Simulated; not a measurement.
# Electron–phonon scattering in Ta2CS2 (R-3m), part 3 of 3

The plan: relax Ta2CS2 (R-3m), check its phonons, and, if the lattice is stable, compute its Eliashberg function and ρ(T).

DFT PBEsol, scalar-relativistic, plane waves, PAW.

So far. Step 2 (Relaxation): The largest force is now 0.0012 eV/Å and the largest stress component 0.039 GPa. Step 3 (Relaxing tightly for phonons): The largest force is now 5.7e-5 eV/Å and the largest stress component 0.0012 GPa, small enough for phonons. The relaxed cell has a = 3.250, c = 25.933 Å (conventional setting).

## Step 4: Electron–phonon run: q 3×3×3, k 9×9×9, scattering 18×18×18 (continued)

The modes has structure finer than the step of the table below, so its rows give means over 50 cm⁻¹, whole bins alone (the curve runs from -10 to 676 cm⁻¹). Peaks (cm⁻¹: height): C 589.3: 0.0683, 641.0: 0.0973; S 274.6: 0.0681, 317.7: 0.0571, 343.5: 0.0714; Ta 110.7: 0.0773, 132.3: 0.0790, 158.1: 0.0798.

Phonopy on the run's constants, 21x21x21 mesh, Gaussian sigma 4.9 cm⁻¹. The modes by wavenumber; means over each step; values in 1/cm⁻¹/cell:

```csv
wavenumber (cm⁻¹),C,S,Ta
50,1.5e-4,8.7e-4,0.00699
100,2.9e-4,0.00245,0.0441
150,4.8e-4,0.00448,0.0576
200,3.8e-6,2.6e-4,0.00139
250,7.6e-6,0.0270,0.00251
300,7.1e-5,0.0450,0.00221
350,7.8e-5,0.0384,0.00346
400,3.8e-6,0.00116,2.1e-4
450,0,0,0
500,0,0,0
550,2.3e-4,9.0e-7,2.2e-6
600,0.0237,2.1e-4,2.6e-4
650,0.0348,1.7e-4,4.7e-4
```

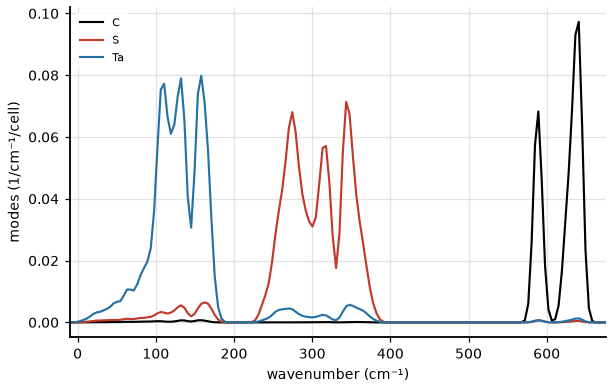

Modes against wavenumber.

The self-energy step met imaginary modes, so this run fell back to plain Fourier phonons and is not comparable with runs that kept it. By its own test the run is not converged in the mesh. λ = 0.608 and 115 μΩ cm at 300 K. The run's own test puts 25 % between its two finest meshes on the component of the resistivity at 300 K that moves most, so it is not converged. By the run's own test λ moves by 18 % between its two finest scattering meshes.

## Step 5: Coupling and resistivity: q 6×6×6, k 12×12×12, scattering 24×24×24

The next rung changes the q mesh, which sets the reach of the force constants and couplings; the k mesh of the density and its response; the scattering mesh, which samples the Fermi surface.

Contents of input.yaml:

```yaml
crystal:
  lattice:
    - [1.6249557208, 0.9381686228, 8.6444860837]
    - [-1.6249557208, 0.9381686228, 8.6444860837]
    - [0.0, -1.8763372457, 8.6444860837]
  atoms:
    - { symbol: Ta, position: [0.6212384652, 0.6212384652, 0.6212384652] }
    - { symbol: Ta, position: [0.3787615348, 0.3787615348, 0.3787615348] }
    - { symbol: C, position: [0.0, 0.0, 0.0] }
    - { symbol: S, position: [0.7745082403, 0.7745082403, 0.7745082403] }
    - { symbol: S, position: [0.2254917597, 0.2254917597, 0.2254917597] }
kpoints:
  mp_grid: { grid: [12, 12, 12] }
hamiltonian:
  xc: pbesol
scf:
  occupations: { method: methfessel_paxton, width: 0.2 }
output:
  eigenvalues: true
phonons:
  method: dfpt
  qmesh: [6, 6, 6]
  temperatures: { t_max: 1000, t_step: 50 }
  qpath:
    path:
      - [[0.0, 0.0, 0.0], [0.5, 0.5, 0.5]]
      - [[0.5, 0.0, 0.0], [0.0, 0.0, 0.0]]
    npoints: 6
  electrical_resistivity:
    mesh: [24, 24, 24]
    temperatures: [20.0, 50.0, 80.0, 100.0, 150.0, 200.0, 273.0, 300.0, 400.0, 500.0, 600.0, 800.0]
  superconductivity: { mesh: [24, 24, 24] }
```

Command:

```sh
dft run input.yaml --threads 16 --pin off --max-ram 61440MiB --backend cuda --events-out ev --progress --plain --runs-dir out
```

Numbers of over 12 decimals in the logs are rounded to 6 here.

The log of the run:

```text
[the first part of the log is left out]
SCF 1 converged in 9 iterations: F = -21634.534068 eV  dr2 = 2.17e-12
[...]
eigensolver tolerance schedule: the retry pair's looser diagonalisation over-reported the residual by 91062.50 of it (diagonalisation noise at an unbounded share of the residual, at the tolerance the schedule requests for it); recorded, not acted on — ethr = c·dr2/N_el stays at c = 1.0e-1
[...]
SCF 2 converged in 7 iterations: F = -21634.534068 eV  dr2 = 6.67e-12
[...]
SCF 3 converged in 9 iterations: F = -21634.534068 eV  dr2 = 2.14e-12
[...]
SCF converged after 9 iterations
[...]
q = [0.1667, 0.3333, 0.3333] (star 6, 6 solved perturbations in 7488 linear systems a pass and spin channel, the states on 936 of 1728 k-point pairs; hermiticity 5.44e-11, symmetrization 2.43e-11): 46.37 64.84 98.18 121.05 138.26 173.53 245.14 261.79 266.43 275.16 363.97 369.07 588.75 632.85 641.00
  q = [0.1667, 0.3333, -0.5000] (star 12, 9 solved perturbations in 13824 linear systems a pass and spin channel, the states on 1728 of 1728 k-point pairs; hermiticity 5.39e-13, symmetrization 2.73e-14): 90.07 100.45 121.78 136.38 152.72 170.52 261.89 269.03 294.55 296.49 349.41 357.23 591.63 630.97 654.45
  q = [0.1667, 0.3333, -0.3333] (star 12, 9 solved perturbations in 13824 linear systems a pass and spin channel, the states on 1728 of 1728 k-point pairs; hermiticity 9.29e-13, symmetrization 3.20e-14): 108.01 114.94 134.31 142.97 150.46 159.01 281.15 281.80 315.90 318.79 340.00 346.46 589.54 634.52 641.45
  q = [0.1667, 0.3333, -0.1667] (star 12, 9 solved perturbations in 13824 linear systems a pass and spin channel, the states on 1728 of 1728 k-point pairs; hermiticity 1.27e-12, symmetrization 5.02e-14): 107.00 114.76 133.99 142.81 150.06 158.68 280.47 282.32 316.52 317.99 342.32 343.73 590.01 634.10 639.44
  q = [0.1667, -0.5000, -0.5000] (star 6, 6 solved perturbations in 7488 linear systems a pass and spin channel, the states on 936 of 1728 k-point pairs; hermiticity 6.70e-11, symmetrization 2.92e-11): 101.18 104.09 136.28 136.79 157.50 170.23 266.10 269.19 306.04 309.20 348.29 354.80 591.27 647.09 647.19
  q = [0.1667, -0.5000, -0.3333] (star 12, 9 solved perturbations in 13824 linear systems a pass and spin channel, the states on 1728 of 1728 k-point pairs; hermiticity 8.24e-13, symmetrization 5.47e-14): 107.29 111.83 132.83 142.89 149.50 158.77 280.63 282.16 315.99 318.82 340.76 345.89 589.90 633.61 639.80
  q = [0.1667, -0.5000, -0.1667] (star 6, 6 solved perturbations in 7008 linear systems a pass and spin channel, the states on 876 of 1728 k-point pairs; hermiticity 8.30e-11, symmetrization 3.47e-11): 63.52 118.60 119.47 133.44 153.57 154.63 303.01 303.51 308.64 309.76 337.34 337.46 584.15 620.78 622.31
  q = [0.1667, -0.3333, -0.3333] (star 6, 6 solved perturbations in 7488 linear systems a pass and spin channel, the states on 936 of 1728 k-point pairs; hermiticity 7.45e-11, symmetrization 3.21e-11): 104.79 106.31 143.42 146.23 146.76 154.84 268.17 277.10 324.84 328.03 344.25 348.25 602.66 633.03 646.98
  q = [0.3333, 0.3333, 0.3333] (star 2, 6 solved perturbations in 2888 linear systems a pass and spin channel, the states on 364 of 1728 k-point pairs; hermiticity 6.08e-11, symmetrization 3.04e-11): 11.13 11.13 18.77 116.46 116.46 177.00 233.57 233.57 244.73 244.73 369.42 378.42 596.30 617.69 617.69
  q = [0.3333, 0.3333, -0.5000] (star 6, 9 solved perturbations in 7488 linear systems a pass and spin channel, the states on 936 of 1728 k-point pairs; hermiticity 1.24e-12, symmetrization 1.32e-13): 48.16 65.78 97.75 120.90 138.68 172.46 244.45 261.87 266.42 274.68 364.76 367.72 587.08 633.88 640.99
  q = [0.3333, 0.3333, -0.3333] (star 6, 9 solved perturbations in 7488 linear systems a pass and spin channel, the states on 936 of 1728 k-point pairs; hermiticity 8.32e-13, symmetrization 8.10e-14): 101.87 104.40 135.86 136.32 157.17 170.05 266.05 269.34 306.27 308.87 347.76 355.34 591.27 646.29 646.53
  q = [0.3333, -0.5000, -0.5000] (star 6, 6 solved perturbations in 7488 linear systems a pass and spin channel, the states on 936 of 1728 k-point pairs; hermiticity 5.48e-11, symmetrization 2.44e-11): 46.98 65.29 97.74 120.91 138.78 173.03 244.66 261.88 266.45 275.09 365.35 367.72 588.17 633.20 640.96
  q = [0.3333, -0.5000, -0.3333] (star 6, 6 solved perturbations in 7008 linear systems a pass and spin channel, the states on 876 of 1728 k-point pairs; hermiticity 6.25e-11, symmetrization 2.81e-11): 89.77 100.61 121.79 136.29 153.04 170.53 261.71 269.14 294.43 296.50 348.90 357.91 591.12 630.91 654.66
  q = [-0.5000, -0.5000, -0.5000] (star 1, 6 solved perturbations in 1498 linear systems a pass and spin channel, the states on 189 of 1728 k-point pairs; hermiticity 6.14e-11, symmetrization 3.07e-11): 12.85 12.85 21.37 116.32 116.32 175.73 232.74 232.74 244.73 244.73 370.33 376.24 595.84 617.47 617.47
  sum rule: each row above includes the acoustic sum rule's correction from the zone centre's row sums; it moved no ω² by more than (0.85 cm⁻¹)²
  mesh force constants: q→R imaginary residual 5.87e-19; ASR residual 3.229e-5 → 0.000e0 eV/Å²; symmetrization residual 1.421e-14 eV/Å²
  interpolated dispersion: 14 rows × 15 modes
  density of states and harmonic sums: on the 24×24×24 q-mesh, interpolated from the force constants of a 6×6×6 supercell (no non-analytic term)
  largest difference from the sums on the solved wave vectors: F 4.27e-4 eV, S 2.24e-6 and C_V 1.18e-6 eV/K
  zero-point energy: 0.277584 eV/cell   skipped modes (ω ≤ 0): 3   left out of the sums: 1.45e-5 of the cell's modes: C_V's classical limit lies that fraction below 3 k_B per atom; for a crystal, a wire or a layer, F and S can be off by more, and a phonons.interpolated_qmesh denser along its periods is the remedy for the sampling
```

Elapsed: 84 s, on 1 × NVIDIA GB200 with 16 threads of Arm Neoverse V2, shared host; peak memory 6.2 GiB.

The run ended with an error.

The program's message: “memory limit exceeded: the `electron-phonon scattering` phase needs 72.89 GiB against the run's memory maximum of 60.00 GiB; largest carriers: interpolated states of the phonon self-energy 35.60 GiB, …”

The scattering step needs more memory than the run was given, so this mesh is out of reach here.

## Step 6: What came out

| Property | Result |
| --- | --- |
| run | PBEsol, q 3×3×3, k 9×9×9, scattering 18×18×18 |
| coupling constant λ | 0.608 |
| log mean phonon energy ħω_log | 15.1 meV |
| states at the Fermi level | 0.618 states/eV/spin/cell |
| resistivity at 300 K | 39.2, 39.2, 266 μΩ cm (xx, yy, zz) |
| Drude plasma energy | 4.86, 4.86, 1.61 eV (xx, yy, zz) |
| resistivity times mean free path | 13.9, 13.9, 126 × 10⁻¹⁶ Ω m² (xx, yy, zz) |
| change between its two finest scattering meshes | λ 18 %, resistivity at 300 K 25 % |
| time of that run | 1.7 min |

In words: On the last rung that gave a resistivity at the base settings (q 3×3×3, k 9×9×9, scattering 18×18×18), Ta2CS2 (R-3m) has λ = 0.61 and a phonon-limited resistivity of 115 μΩ cm at 300 K. The coupling constant from the curve is λ = 0.60; modes below 14.1 meV give half. The coupling is moderate (λ = 0.61), so phonons raise the electrons' mass at the Fermi surface by about 61 %, if this value holds on finer meshes. At 800 K the mean free path from ρℓ/ρ falls to about 1.3 nm in the direction where it is shortest, a few atomic spacings, where real metals begin to saturate below the Boltzmann values. By the run's own test λ moves by 18 % between the two scattering meshes. Values of ρ(T) under 50 K rest on the softest modes, mostly interpolated ones, and are the least sure of the table. The high-temperature form ρ = 2π k_B T λ_tr/(ħ ε₀ ω_p²) gives 43.7 μΩ cm along x at 300 K, against 39.2 from the Boltzmann equation. Conduction is anisotropic: the resistivity differs by a factor of 6.8 between the axes. By their share in the modes' patterns, Ta atoms take 77 % of λ. The three lowest branches give 64 % of λ. By the run's own test, which takes the component that moves most, the resistivity at 300 K moves by 25 % between its two finest scattering meshes, so it is not converged. In the run quoted no mode is imaginary at the wavevectors of the 3×3×3 mesh; wavevectors off that mesh are interpolated. Only scattering by harmonic phonons counts; impurities, grain boundaries and thermal expansion are left out. Spin–orbit coupling, left out here, matters for Ta.

[Logs are printed without paths, hosts, clocks, repeated set-up lines and the standing remarks that a program may print on its own settings, such as how far it seeks lower states.]

[Hosts, paths, dates, database ids (printed as entryN), source tags and the programs' standing remarks are cut or masked in the printed files.]
